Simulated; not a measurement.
# H₅NOSSi: a spread of methods and bases

How do the results and run time of H₅NOSSi respond when the settings are drawn wide?

Program: an electronic-structure code, Gaussian basis. Level of theory: the settings change from run to run. These are calculated values, not measurements.

### 1 The relaxed structure

The structure was relaxed beforehand with PBE0-D4 in a triple-zeta def2 set.

9 atoms, charge 0, spin multiplicity 1.

Atoms are counted from 1 here; the program's logs count them from 0.

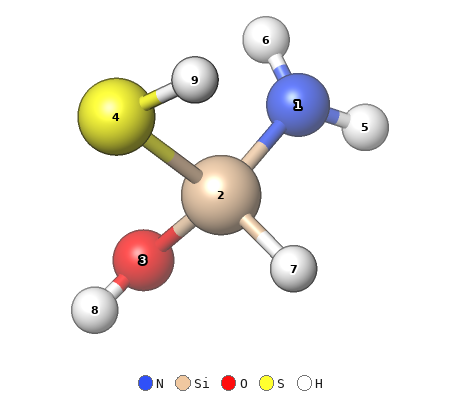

The geometry (nitrogen blue, silicon light orange, oxygen red, sulfur yellow, hydrogen white); atoms are numbered from 1 in the order of the file.

### 2 B97M-V/def2-TZVPD

in.yaml reads:

```yaml
crystal:
  periodic: [false, false, false]
  atoms:
    - {symbol: N, position_ang: [-0.393010, 0.535022, -1.267667]}
    - {symbol: Si, position_ang: [0.340143, -0.084498, 0.130100]}
    - {symbol: O, position_ang: [0.626685, -1.700255, 0.026324]}
    - {symbol: S, position_ang: [-0.967405, 0.144035, 1.805214]}
    - {symbol: H, position_ang: [0.158277, 0.759381, -2.080155]}
    - {symbol: H, position_ang: [-1.339440, 0.288762, -1.507868]}
    - {symbol: H, position_ang: [1.608409, 0.661215, 0.319458]}
    - {symbol: H, position_ang: [0.997220, -2.136602, 0.795562]}
    - {symbol: H, position_ang: [-0.942379, 1.486640, 1.761832]}
basis:
  gaussian: {orbitals: def2-TZVPD}
hamiltonian: {xc: {name: B97M-V}}
```

The run is started by

```
> dft run in.yaml --threads 2 --pin off --events-out ev --progress --plain --max-ram 4352MiB
```

The log of the run:

```text
Functional definition: B97M-V
  name "B97M-V"
  cite "Mardirossian & Head-Gordon, J. Chem. Phys. 142, 074111 (2015) doi:10.1063/1.4907719"
  cite "Becke, J. Chem. Phys. 107, 8554 (1997) doi:10.1063/1.475007"
  cite "Vydrov & Van Voorhis, J. Chem. Phys. 133, 244103 (2010) doi:10.1063/1.3521275"
  # Of w^i u^j: cxij and so on, Table III.
  parameter cx00 = 1.000
  parameter cx01 = 1.308
  parameter cx02 = 1.901
  parameter cx10 = 0.416
  parameter cx11 = 3.070
  parameter css00 = 1.000
  parameter css02 = -1.855
  parameter css10 = -5.668
  parameter css32 = -20.497
  parameter css42 = -20.364
  parameter cos00 = 1.000
  parameter cos01 = 1.573
  parameter cos03 = -6.298
  parameter cos10 = 2.535
  parameter cos32 = -6.427
  parameter b = 6.0
  parameter c = 0.01
  gx(w, u) = cx00 + cx01*u + cx02*u^2 + (cx10 + cx11*u)*w
  gss(w, u) = css00 + css02*u^2 + css10*w + (css32*w^3 + css42*w^4)*u^2
  gos(w, u) = cos00 + cos01*u + cos03*u^3 + cos10*w + cos32*w^3*u^2
  exchange = spin_sum(e_x_unif_s*gx(b97_w, b97_u_x))
  correlation = spin_sum(e_c_pw_mod_same_spin*gss(b97_w, b97_u_same))
      + integral(e_c_pw_mod_opposite_spin*gos(b97_w_opposite, b97_u_opposite)) + vv10(b, c)
1186 factors; their error is unknown
mean field evaluation 1: about -22319.8009 eV, gradient 8.1e1 eV
mean field evaluation 2: about -22285.6736 eV, gradient 1.4e2 eV
mean field evaluation 4: about -22331.1427 eV, gradient 9.8e0 eV
mean field evaluation 8: about -22331.3500 eV, gradient 2.1e-1 eV
mean field evaluation 16: about -22331.3336 eV, gradient 1.9e-4 eV
mean field -22331.33361932 eV, -820.6613737883 hartree, gradient 1.4e-5 eV, S^2 0.000000; 0 other end points of the search recorded, 0 dependent functions left out
reference -22331.33371262 eV, -820.6613772171 hartree; 25, 25 occupied and 186, 186 virtual orbitals, 1186 factors
Total energy: -22331.33371262 eV, -820.6613772171 hartree
```

Wall time 15 s (2 threads of Arm Neoverse V1, shared host); peak memory 0.34 GiB.

### 3 wB97X/ANO-RCC-VTZP

Options: multiplicity 3.

Changes to in.yaml since step 2:

```diff
@@ -13,3 +13,5 @@
 basis:
-  gaussian: {orbitals: def2-TZVPD}
-hamiltonian: {xc: {name: B97M-V}}
+  gaussian: {orbitals: ANO-RCC-VTZP}
+magnetization: {spin_polarized: true, initial_magnetization: 2}
+hamiltonian: {xc: {name: wB97X}}
+output: {forces: true}
```

The command is unchanged.

The log of the run, shortened:

```text
Functional definition: wB97X
  name "wB97X"
  cite "Chai & Head-Gordon, J. Chem. Phys. 128, 084106 (2008) doi:10.1063/1.2834918"
  cite "Becke, J. Chem. Phys. 107, 8554 (1997) doi:10.1063/1.475007"
[...]
  # The coefficients of nought are those of the uniform gas.
[...]
      + exact_x_lr(omega)
[...]
      + integral(e_c_pw_opposite_spin*poly(b97_u_opposite, 1, cos1, cos2, cos3, cos4))
1436 factors; their error is unknown
375 factors; integrals over basis functions are off by at most 1.2e-5 eV
[...]
mean field -22378.91455677 eV, -822.4099409882 hartree, gradient 4.2e-5 eV, S^2 2.006140; 4 other end points of the search recorded, 0 dependent functions left out
[...]
reference -22378.91454644 eV, -822.4099406086 hartree; 26, 24 occupied and 172, 174 virtual orbitals, 1436 factors
Total energy: -22378.91454644 eV, -822.4099406086 hartree
Relativity: scalar
Atom 0 at    -0.393010     0.535022    -1.267667 Å, force    -0.314220    -0.171257     0.151231 eV/Å
Atom 1 at     0.340143    -0.084498     0.130100 Å, force     0.782682    -0.317706    -0.991068 eV/Å
Atom 2 at     0.626685    -1.700255     0.026324 Å, force     0.174648     0.154561    -0.021197 eV/Å
Atom 3 at    -0.967405     0.144035     1.805214 Å, force    -0.595256    -4.889814     0.798774 eV/Å
Atom 4 at     0.158277     0.759381    -2.080155 Å, force    -0.055030     0.049700     0.128318 eV/Å
Atom 5 at    -1.339440     0.288762    -1.507868 Å, force     0.078626     0.042830    -0.091601 eV/Å
Atom 6 at     1.608409     0.661215     0.319458 Å, force    -0.141703     0.005256     0.285300 eV/Å
Atom 7 at     0.997220    -2.136602     0.795562 Å, force    -0.119449    -0.055126    -0.022724 eV/Å
Atom 8 at    -0.942379     1.486640     1.761832 Å, force     0.189703     5.181556    -0.237032 eV/Å
Dipole moment:     0.136784    -0.302319    -0.282713 e Å
```

Wall time 97 s (2 threads of Arm Neoverse V1, shared host); peak memory 1.3 GiB.

Largest force 5.190 eV/Å, dipole 2.09 D, ⟨S²⟩ 2.006.

### 4 wB97X/def2-mTZVP

Set apart from the defaults: a point charge of 0.50 e beside it, relativity set to none, the search for lower states set to full.

Changes to in.yaml since step 3:

```diff
@@ -13,5 +13,5 @@
 basis:
-  gaussian: {orbitals: ANO-RCC-VTZP}
-magnetization: {spin_polarized: true, initial_magnetization: 2}
-hamiltonian: {xc: {name: wB97X}}
+  gaussian: {orbitals: def2-mTZVP, point_charges: [{charge: 0.50, position_ang: [4.592, 0.054, 0.439]}]}
+hamiltonian: {xc: {name: wB97X}, pseudopotentials: {relativity: none}}
+scf: {lower_state_search: full}
 output: {forces: true}
```

Same command.

The log of the run, shortened:

```text
Functional definition: wB97X
  name "wB97X"
  cite "Chai & Head-Gordon, J. Chem. Phys. 128, 084106 (2008) doi:10.1063/1.2834918"
  cite "Becke, J. Chem. Phys. 107, 8554 (1997) doi:10.1063/1.475007"
[...]
  # The coefficients of nought are those of the uniform gas.
[...]
      + exact_x_lr(omega)
[...]
      + integral(e_c_pw_opposite_spin*poly(b97_u_opposite, 1, cos1, cos2, cos3, cos4))
921 factors; integrals over basis functions are off by at most 1.0e-3 eV
302 factors; integrals over basis functions are off by at most 1.1e-5 eV
[...]
mean field -22334.81110389 eV, -820.7891689894 hartree, gradient 3.5e-5 eV, S^2 0.000000; 0 other end points of the search recorded, 0 dependent functions left out
[...]
reference -22334.81107242 eV, -820.7891678327 hartree; 25, 25 occupied and 77, 77 virtual orbitals, 921 factors
Total energy: -22334.81107242 eV, -820.7891678327 hartree
Atom 0 at    -0.393010     0.535022    -1.267667 Å, force     0.215560     0.053872     0.052974 eV/Å
Atom 1 at     0.340143    -0.084498     0.130100 Å, force    -0.543301     0.122146     0.111571 eV/Å
Atom 2 at     0.626685    -1.700255     0.026324 Å, force     0.290608    -0.122159    -0.098931 eV/Å
Atom 3 at    -0.967405     0.144035     1.805214 Å, force     0.172752    -0.044436    -0.068232 eV/Å
Atom 4 at     0.158277     0.759381    -2.080155 Å, force    -0.035488     0.042605    -0.117120 eV/Å
Atom 5 at    -1.339440     0.288762    -1.507868 Å, force    -0.097424     0.000248    -0.032446 eV/Å
Atom 6 at     1.608409     0.661215     0.319458 Å, force     0.159906    -0.014038    -0.019748 eV/Å
Atom 7 at     0.997220    -2.136602     0.795562 Å, force    -0.054506    -0.171221     0.133514 eV/Å
Atom 8 at    -0.942379     1.486640     1.761832 Å, force    -0.058659     0.115878     0.044252 eV/Å
Dipole moment:    -0.026412     0.121393    -0.217745 e Å
```

Wall time 6.5 s (2 threads of Arm Neoverse V1, shared host); peak memory 0.26 GiB.

Largest force 0.568 eV/Å, dipole 1.20 D.

### 5 PBE-QIDH/def2-SVP

Options: multiplicity 3.

Changes to in.yaml since step 4:

```diff
@@ -13,5 +13,5 @@
 basis:
-  gaussian: {orbitals: def2-mTZVP, point_charges: [{charge: 0.50, position_ang: [4.592, 0.054, 0.439]}]}
-hamiltonian: {xc: {name: wB97X}, pseudopotentials: {relativity: none}}
-scf: {lower_state_search: full}
+  gaussian: {orbitals: def2-SVP}
+magnetization: {spin_polarized: true, initial_magnetization: 2}
+hamiltonian: {xc: {name: PBE-QIDH}}
 output: {forces: true}
```

Launched as before.

The log of the run, shortened:

```text
Functional definition: PBE-QIDH
  name "PBE-QIDH"
  cite "Brémond, Sancho-García, Pérez-Jiménez & Adamo, J. Chem. Phys. 141, 031101 (2014) doi:10.1063/1.4890314"
  cite "Perdew, Burke & Ernzerhof, Phys. Rev. Lett. 77, 3865 (1996) doi:10.1103/PhysRevLett.77.3865"
[...]
859 factors; integrals over basis functions are off by at most 1.2e-3 eV
[...]
mean field -22295.81954698 eV, -819.3562557021 hartree, gradient 7.0e-6 eV, S^2 2.010159; 4 other end points of the search recorded, 0 dependent functions left out
12 core orbitals not correlated: weight in the atoms' cores, before any rotation towards them, 1.000 or more for the frozen orbitals, at most 0.000 for the correlated occupied ones
reference -22295.81955711 eV, -819.3562560744 hartree; 14, 12 occupied and 63, 65 virtual orbitals, 859 factors
second order -17.46147748 eV of doubles, -0.00000000 eV of singles
[...]
Total energy: -22301.64004960 eV, -819.5701552282 hartree
Atom 0 at    -0.393010     0.535022    -1.267667 Å, force    -0.320788    -0.092361     0.263807 eV/Å
Atom 1 at     0.340143    -0.084498     0.130100 Å, force     0.599571    -0.191529    -0.609585 eV/Å
Atom 2 at     0.626685    -1.700255     0.026324 Å, force     0.245582    -0.260065    -0.123891 eV/Å
Atom 3 at    -0.967405     0.144035     1.805214 Å, force    -0.346842    -6.905121     0.445496 eV/Å
Atom 4 at     0.158277     0.759381    -2.080155 Å, force     0.059375     0.074208    -0.012219 eV/Å
Atom 5 at    -1.339440     0.288762    -1.507868 Å, force    -0.071151    -0.007894    -0.126106 eV/Å
Atom 6 at     1.608409     0.661215     0.319458 Å, force    -0.144819     0.025874     0.268187 eV/Å
Atom 7 at     0.997220    -2.136602     0.795562 Å, force    -0.111919    -0.002990    -0.002325 eV/Å
Atom 8 at    -0.942379     1.486640     1.761832 Å, force     0.090991     7.359879    -0.103364 eV/Å
Dipole moment:     0.179292    -0.413299    -0.282140 e Å
```

Run time: 13 s. Hardware: 2 threads of Arm Neoverse V1, shared host; peak memory 0.29 GiB.

Largest force 7.361 eV/Å, dipole 2.55 D, ⟨S²⟩ 2.010.

### 6 PBE/def2-mTZVPP

Set apart from the defaults: charge -1, multiplicity 2, a grid of angular degree 47, D3(BJ) with three-body dispersion, relativity set to none.

Changes to in.yaml since step 5:

```diff
@@ -13,5 +13,6 @@
 basis:
-  gaussian: {orbitals: def2-SVP}
-magnetization: {spin_polarized: true, initial_magnetization: 2}
-hamiltonian: {xc: {name: PBE-QIDH}}
+  gaussian: {orbitals: def2-mTZVPP, final_grid: {core_spheres: 20, valence_spheres: 16, degree: 47}}
+total_charge: -1
+magnetization: {spin_polarized: true, initial_magnetization: 1}
+hamiltonian: {xc: {name: PBE}, dispersion: d3bjatm, pseudopotentials: {relativity: none}}
 output: {forces: true}
```

The command is unchanged.

The log of the run, shortened:

```text
Functional definition: PBE
  name "PBE"
  cite "Perdew, Burke & Ernzerhof, Phys. Rev. Lett. 77, 3865 (1996) doi:10.1103/PhysRevLett.77.3865"
  parent pbe
[...]
1087 factors; their error is unknown
[...]
mean field -22321.02022868 eV, -820.2823636731 hartree, gradient 1.0e-5 eV, S^2 0.751099; 10 other end points of the search recorded, 0 dependent functions left out
[...]
reference -22321.02027246 eV, -820.2823652818 hartree; 26, 25 occupied and 101, 102 virtual orbitals, 1087 factors
Total energy: -22321.21776023 eV, -820.2896228235 hartree
Atom 0 at    -0.393010     0.535022    -1.267667 Å, force    -0.506570     0.481139    -0.372914 eV/Å
Atom 1 at     0.340143    -0.084498     0.130100 Å, force     1.437571    -0.206502     1.857556 eV/Å
Atom 2 at     0.626685    -1.700255     0.026324 Å, force    -0.759618    -0.837209    -2.481558 eV/Å
Atom 3 at    -0.967405     0.144035     1.805214 Å, force    -0.043981    -0.807860     0.353545 eV/Å
Atom 4 at     0.158277     0.759381    -2.080155 Å, force     0.452633     0.144840    -0.597813 eV/Å
Atom 5 at    -1.339440     0.288762    -1.507868 Å, force    -0.782281    -0.329086    -0.317889 eV/Å
Atom 6 at     1.608409     0.661215     0.319458 Å, force     0.228657     0.167143     0.029556 eV/Å
Atom 7 at     0.997220    -2.136602     0.795562 Å, force     0.543843    -0.139463     1.366414 eV/Å
Atom 8 at    -0.942379     1.486640     1.761832 Å, force    -0.570256     1.526999     0.163102 eV/Å
Dipole moment:    -0.365164     0.246501    -0.357260 e Å
```

It took 29 s on 2 threads of Arm Neoverse V1, shared host; peak memory 0.35 GiB.

Largest force 2.727 eV/Å, ⟨S²⟩ 0.751.

### 7 B97M-V/def2-TZVPP

Changes to in.yaml since step 6:

```diff
@@ -13,6 +13,3 @@
 basis:
-  gaussian: {orbitals: def2-mTZVPP, final_grid: {core_spheres: 20, valence_spheres: 16, degree: 47}}
-total_charge: -1
-magnetization: {spin_polarized: true, initial_magnetization: 1}
-hamiltonian: {xc: {name: PBE}, dispersion: d3bjatm, pseudopotentials: {relativity: none}}
-output: {forces: true}
+  gaussian: {orbitals: def2-TZVPP}
+hamiltonian: {xc: {name: B97M-V}}
```

The command is unchanged.

The log of the run, shortened:

```text
Functional definition: B97M-V
  name "B97M-V"
  cite "Mardirossian & Head-Gordon, J. Chem. Phys. 142, 074111 (2015) doi:10.1063/1.4907719"
  cite "Becke, J. Chem. Phys. 107, 8554 (1997) doi:10.1063/1.475007"
  cite "Vydrov & Van Voorhis, J. Chem. Phys. 133, 244103 (2010) doi:10.1063/1.3521275"
  # Of w^i u^j: cxij and so on, Table III.
[...]
  gx(w, u) = cx00 + cx01*u + cx02*u^2 + (cx10 + cx11*u)*w
  gss(w, u) = css00 + css02*u^2 + css10*w + (css32*w^3 + css42*w^4)*u^2
  gos(w, u) = cos00 + cos01*u + cos03*u^3 + cos10*w + cos32*w^3*u^2
[...]
      + integral(e_c_pw_mod_opposite_spin*gos(b97_w_opposite, b97_u_opposite)) + vv10(b, c)
1173 factors; their error is unknown
[...]
mean field -22331.37797856 eV, -820.6630039605 hartree, gradient 2.1e-5 eV, S^2 0.000000; 0 other end points of the search recorded, 0 dependent functions left out
reference -22331.37803488 eV, -820.6630060302 hartree; 25, 25 occupied and 191, 191 virtual orbitals, 1173 factors
Total energy: -22331.37803488 eV, -820.6630060302 hartree
```

Run time: 12 s. Hardware: 2 threads of Arm Neoverse V1, shared host; peak memory 0.32 GiB.

### 8 PBE0/def2-SVP

Options: atoms shaken by 0.03 Å, density fitting with cc-pVTZ-jkfit, a grid of angular degree 47, finite nuclei.

in.yaml reads:

```yaml
crystal:
  periodic: [false, false, false]
  atoms:
    - {symbol: N, position_ang: [-0.393235, 0.464428, -1.268999]}
    - {symbol: Si, position_ang: [0.360940, -0.077224, 0.068671]}
    - {symbol: O, position_ang: [0.619562, -1.775981, 0.015392]}
    - {symbol: S, position_ang: [-0.985282, 0.171456, 1.819362]}
    - {symbol: H, position_ang: [0.201570, 0.764779, -2.086882]}
    - {symbol: H, position_ang: [-1.345325, 0.298194, -1.521715]}
    - {symbol: H, position_ang: [1.595867, 0.660989, 0.289864]}
    - {symbol: H, position_ang: [0.999570, -2.129148, 0.779739]}
    - {symbol: H, position_ang: [-0.945728, 1.430411, 1.716021]}
basis:
  gaussian: {orbitals: def2-SVP, fitting: {mean_field: cc-pVTZ-jkfit}, final_grid: {core_spheres: 20, valence_spheres: 16, degree: 47}, nuclear_model: gaussian}
hamiltonian: {xc: {name: PBE0}}
output: {forces: true}
```

Launched as before.

The log of the run, shortened:

```text
Functional definition: PBE0
  name "PBE0"
  cite "Adamo & Barone, J. Chem. Phys. 110, 6158 (1999) doi:10.1063/1.478522"
  cite "Perdew, Burke & Ernzerhof, Phys. Rev. Lett. 77, 3865 (1996) doi:10.1103/PhysRevLett.77.3865"
  parent pbe
[...]
550 factors; integrals over basis functions are off by at most 1.2e-1 eV
[...]
mean field -22314.19491046 eV, -820.0315378550 hartree, gradient 8.0e-5 eV, S^2 0.000000; 0 other end points of the search recorded, 0 dependent functions left out
[...]
reference -22314.19493425 eV, -820.0315387291 hartree; 25, 25 occupied and 64, 64 virtual orbitals, 550 factors
Total energy: -22314.19493425 eV, -820.0315387291 hartree
Atom 0 at    -0.393235     0.464428    -1.268999 Å, force     0.700635     1.633058    -3.353629 eV/Å
Atom 1 at     0.360940    -0.077224     0.068671 Å, force    -0.108644    -2.766706     2.961657 eV/Å
Atom 2 at     0.619562    -1.775981     0.015392 Å, force    -1.010431     2.398345    -1.949180 eV/Å
Atom 3 at    -0.985282     0.171456     1.819362 Å, force     0.501386    -2.909976    -0.513357 eV/Å
Atom 4 at     0.201570     0.764779    -2.086882 Å, force    -1.086174    -0.431454     1.175670 eV/Å
Atom 5 at    -1.345325     0.298194    -1.521715 Å, force    -0.585907    -0.170051    -0.125756 eV/Å
Atom 6 at     1.595867     0.660989     0.289864 Å, force     0.591760     0.277438    -0.045802 eV/Å
Atom 7 at     0.999570    -2.129148     0.779739 Å, force     0.975753    -0.966928     1.983681 eV/Å
Atom 8 at    -0.945728     1.430411     1.716021 Å, force     0.021623     2.936274    -0.133282 eV/Å
Dipole moment:     0.168534     0.278271    -0.348036 e Å
```

Run time: 2.1 s. Hardware: 2 threads of Arm Neoverse V1, shared host.

Largest force 4.054 eV/Å, dipole 2.29 D.

### 9 PBEsol/aug-cc-pVTZ

Options: D3(BJ) dispersion, relativity set to none, high accuracy.

in.yaml reads:

```yaml
crystal:
  periodic: [false, false, false]
  atoms:
    - {symbol: N, position_ang: [-0.393010, 0.535022, -1.267667]}
    - {symbol: Si, position_ang: [0.340143, -0.084498, 0.130100]}
    - {symbol: O, position_ang: [0.626685, -1.700255, 0.026324]}
    - {symbol: S, position_ang: [-0.967405, 0.144035, 1.805214]}
    - {symbol: H, position_ang: [0.158277, 0.759381, -2.080155]}
    - {symbol: H, position_ang: [-1.339440, 0.288762, -1.507868]}
    - {symbol: H, position_ang: [1.608409, 0.661215, 0.319458]}
    - {symbol: H, position_ang: [0.997220, -2.136602, 0.795562]}
    - {symbol: H, position_ang: [-0.942379, 1.486640, 1.761832]}
basis:
  gaussian: {orbitals: aug-cc-pVTZ}
hamiltonian: {xc: {name: PBEsol}, dispersion: d3bj, pseudopotentials: {relativity: none}}
accuracy: high
```

Launched as before.

The log of the run:

```text
Functional definition: PBEsol
  name "PBEsol"
  cite "Perdew et al., Phys. Rev. Lett. 100, 136406 (2008) doi:10.1103/PhysRevLett.100.136406"
  cite "Perdew, Burke & Ernzerhof, Phys. Rev. Lett. 77, 3865 (1996) doi:10.1103/PhysRevLett.77.3865"
  parent pbesol
  exchange = pbesol_x
  correlation = pbesol_c
4704 factors; integrals over basis functions are off by at most 3.7e-9 eV
mean field evaluation 1: about -22264.3560 eV, gradient 9.3e1 eV
mean field evaluation 2: about -22172.7919 eV, gradient 1.9e2 eV
mean field evaluation 4: about -22278.7328 eV, gradient 1.9e1 eV
mean field evaluation 8: about -22279.6156 eV, gradient 8.0e-1 eV
mean field evaluation 16: about -22279.6160 eV, gradient 1.6e-4 eV
mean field -22279.61601261 eV, -818.7607867973 hartree, gradient 6.1e-8 eV, S^2 0.000000; 0 other end points of the search recorded, 0 dependent functions left out
reference -22279.61601948 eV, -818.7607870499 hartree; 25, 25 occupied and 282, 282 virtual orbitals, 4704 factors
Total energy: -22279.69611967 eV, -818.7637306773 hartree
```

Run time: 46 s. Hardware: 2 threads of Arm Neoverse V1, shared host; peak memory 2.7 GiB.

### 10 wB97M-V/cc-pVDZ

Set apart from the defaults: unrestricted orbitals.

Changes to in.yaml since step 9:

```diff
@@ -13,4 +13,4 @@
 basis:
-  gaussian: {orbitals: aug-cc-pVTZ}
-hamiltonian: {xc: {name: PBEsol}, dispersion: d3bj, pseudopotentials: {relativity: none}}
-accuracy: high
+  gaussian: {orbitals: cc-pVDZ}
+magnetization: {spin_polarized: true, initial_magnetization: 0}
+hamiltonian: {xc: {name: wB97M-V}}
```

Same command.

The log of the run, shortened:

```text
Functional definition: wB97M-V
  name "wB97M-V"
  cite "Mardirossian & Head-Gordon, J. Chem. Phys. 144, 214110 (2016) doi:10.1063/1.4952647"
  cite "Becke, J. Chem. Phys. 107, 8554 (1997) doi:10.1063/1.475007"
  cite "Vydrov & Van Voorhis, J. Chem. Phys. 133, 244103 (2010) doi:10.1063/1.3521275"
  # Of w^i u^j: cxij and so on, Table III.
[...]
  gx(w, u) = 1 - cx + cx01*u + cx10*w
  gss(w, u) = css00 + css04*u^4 + css10*w + css20*w^2 + css43*w^4*u^3
  gos(w, u) = cos00 + cos10*w + (cos20 + cos21*u)*w^2 + (cos60 + cos61*u)*w^6
[...]
      + integral(e_c_pw_mod_opposite_spin*gos(b97_w_opposite, b97_u_opposite)) + vv10(b, c)
857 factors; integrals over basis functions are off by at most 1.2e-3 eV
269 factors; integrals over basis functions are off by at most 8.5e-6 eV
[...]
mean field -22331.79616320 eV, -820.6783719624 hartree, gradient 2.8e-5 eV, S^2 0.000000; 0 other end points of the search recorded, 0 dependent functions left out
reference -22331.79620287 eV, -820.6783734205 hartree; 25, 25 occupied and 64, 64 virtual orbitals, 857 factors
Total energy: -22331.79620287 eV, -820.6783734205 hartree
```

Run time: 13 s. Hardware: 2 threads of Arm Neoverse V1, shared host; peak memory 0.41 GiB.

⟨S²⟩ 0.000.

### 11 All runs side by side

| level | charge | multiplicity | geometry | functions | energy (eV) | time |
| --- | --- | --- | --- | --- | --- | --- |
| B97M-V/def2-TZVPD | 0 | 1 | relaxed | 211 | -22331.334 | 15 s |
| wB97X/ANO-RCC-VTZP | 0 | 3 | relaxed | 198 | -22378.915 | 97 s |
| wB97X/def2-mTZVP | 0 | 1 | relaxed, point charge | 102 | -22334.811 | 6.5 s |
| PBE-QIDH/def2-SVP | 0 | 3 | relaxed | 89 | -22301.640 | 13 s |
| PBE/def2-mTZVPP | -1 | 2 | relaxed | 127 | -22321.218 | 29 s |
| B97M-V/def2-TZVPP | 0 | 1 | relaxed | 216 | -22331.378 | 12 s |
| PBE0/def2-SVP | 0 | 1 | shaken | 89 | -22314.195 | 2.1 s |
| PBEsol/aug-cc-pVTZ | 0 | 1 | relaxed | 307 | -22279.696 | 46 s |
| wB97M-V/cc-pVDZ | 0 | 1 | relaxed | 89 | -22331.796 | 13 s |

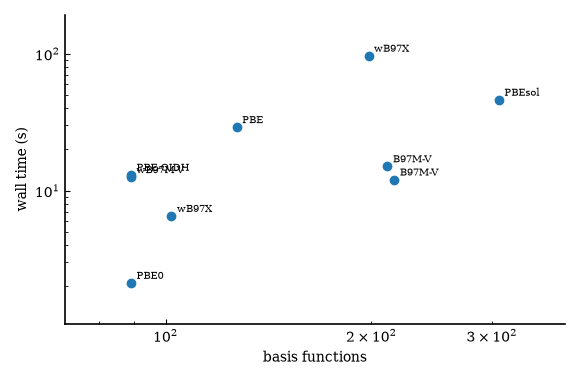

Wall time against the number of basis functions (shared host).

### 12 Results

| quantity | value |
| --- | --- |
| runs | 9 |
| quickest | PBE0/def2-SVP, 2.1 s |
| slowest | wB97X/ANO-RCC-VTZP, 97 s |
| spread of total energies, same state and geometry | 52.1 eV |

In words: Run time spans a factor of 46, from PBE0/def2-SVP to wB97X/ANO-RCC-VTZP. The jobs differ in tasks and options as well as level. The totals spread over 52 eV; they can't be compared across methods or bases.
